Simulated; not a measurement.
# SrTiO₃ and BaTiO₃ side by side

SrTiO₃ and BaTiO₃ in one structure type (Pm3̄m), both from a PBE calculation by the program. They differ in one element alone, Sr and Ba, which stand in one column of the periodic table. Each panel has its zero at its own valence-band top.

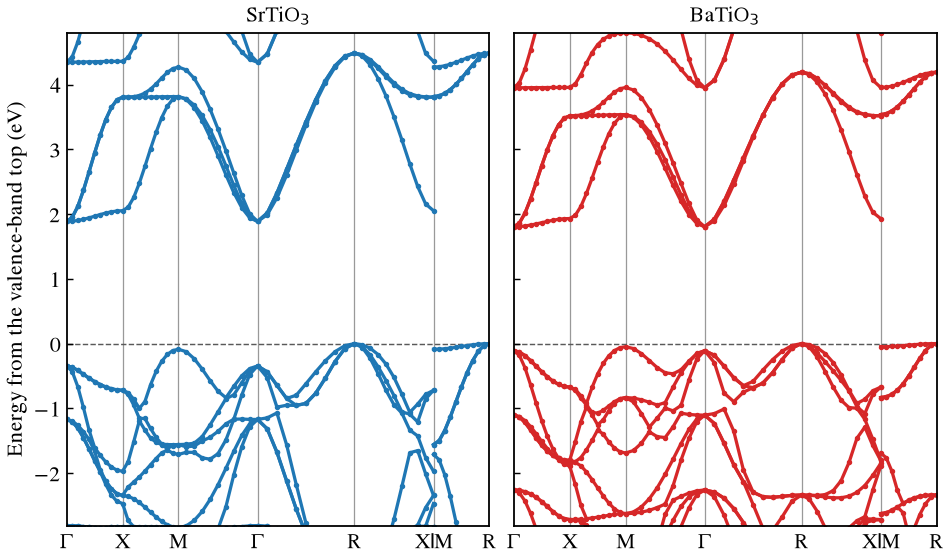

| compound | a (Å) | gap on the path (eV) | kind | valence top | conduction bottom |
| --- | --- | --- | --- | --- | --- |
| SrTiO₃ | 3.91 | 1.89 | indirect | R | Γ |
| BaTiO₃ | 4.01 | 1.80 | indirect | R | Γ |

From SrTiO₃ to BaTiO₃ the gap falls, from 1.89 to 1.80 eV. Both gaps are indirect on this path. Spin–orbit coupling is left out, which matters most for the heaviest of them.

Measured cost of the runs behind these results (PBE, 5 atoms, k-mesh 6×6×6, cutoff 420 eV), on shared hosts:

| run | formula | dense mesh | hardware | wall time |
| --- | --- | --- | --- | --- |
| SCF, optical response and bands | SrTiO3 | 8×8×8 | 4 threads of Arm Neoverse N1 | 28 s |
| SCF and bands | BaTiO3 | – | 4 threads of Intel Xeon Platinum 8259CL at 2.50GHz (Skylake/Cascade Lake) | 7.3 s |
